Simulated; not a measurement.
# Run report: H2Te, single-point calculation

H2Te, computed with RKS SPW92 (LDA)/def2-SVP.

The geometry is one partner of a complex, in the basis of both. The input adds 5 ghost centres (basis functions without nuclei or electrons, not drawn) at the places of a partner molecule, so the energy is that in the basis of the pair. The geometry comes from this level: PBE0-D4/def2-TZVP.

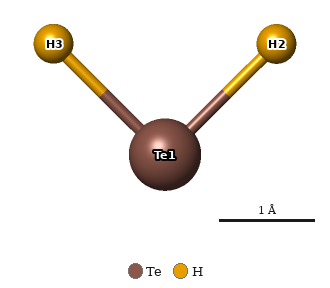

Fig. 1: The input geometry (ball-and-stick view, seen on its broad side; atoms are numbered from 1 in the order of the input).

Results in brief:

- outcome: converged
- total energy: −7313.8876 eV
- SCF solution under orbital rotations: stable
- hardware: 4 threads of Arm Neoverse V1, 23 GiB of memory available, shared host
- peak memory: 0.47 GiB

The input:
```yaml
crystal:
  periodic: [false, false, false]
  atoms:
    - {symbol: Te, position_ang: [-1.021355, -0.255106, 2.498966]}
    - {symbol: H, position_ang: [0.426069, -1.058719, 2.501976]}
    - {symbol: H, position_ang: [-0.227118, 1.194386, 2.594769]}
basis:
  gaussian:
    orbitals: def2-SVP
    ghost_atoms:
      - {symbol: Ge, position_ang: [0.161304, 0.023695, -1.514995]}
      - {symbol: H, position_ang: [0.686288, 0.134785, -2.956043]}
      - {symbol: H, position_ang: [-1.198338, 0.725120, -1.414931]}
      - {symbol: H, position_ang: [1.161801, 0.693481, -0.563810]}
      - {symbol: H, position_ang: [0.011347, -1.457540, -1.145831]}
hamiltonian: {xc: lda}
```

Run as:
```bash
dft run in.yaml --threads 4 --pin off --events-out ev --progress --plain --max-ram 9574MiB
```

Output:
```
Functional definition: SPW92
  name "SPW92"
  cite "Dirac, Proc. Camb. Phil. Soc. 26, 376 (1930) doi:10.1017/S0305004100016108"
  cite "Slater, Phys. Rev. 81, 385 (1951) doi:10.1103/PhysRev.81.385"
  cite "Perdew & Wang, Phys. Rev. B 45, 13244 (1992) doi:10.1103/PhysRevB.45.13244"
  exchange = slater_x
  correlation = pw_c
876 factors; their error is unknown
mean field evaluation 1: about -7313.6517 eV, gradient 7.2e0 eV
mean field evaluation 2: about -7313.7773 eV, gradient 5.5e0 eV
mean field evaluation 4: about -7313.8898 eV, gradient 5.1e-1 eV
mean field evaluation 8: about -7313.8876 eV, gradient 2.3e-3 eV
mean field -7313.88759197 eV, -268.7804114740 hartree, gradient 2.2e-5 eV, S^2 0.000000; 0 other end points of the search recorded, 0 dependent functions left out
reference -7313.88762051 eV, -268.7804125227 hartree; 13, 13 occupied and 75, 75 virtual orbitals, 876 factors
Total energy: -7313.88762051 eV, -268.7804125227 hartree
```

Cost: the run behind this (3 atoms in its input) took 0.35 s of wall time on 4 threads of Arm Neoverse V1. The machine was shared, so the time is rough. The program was a development build.
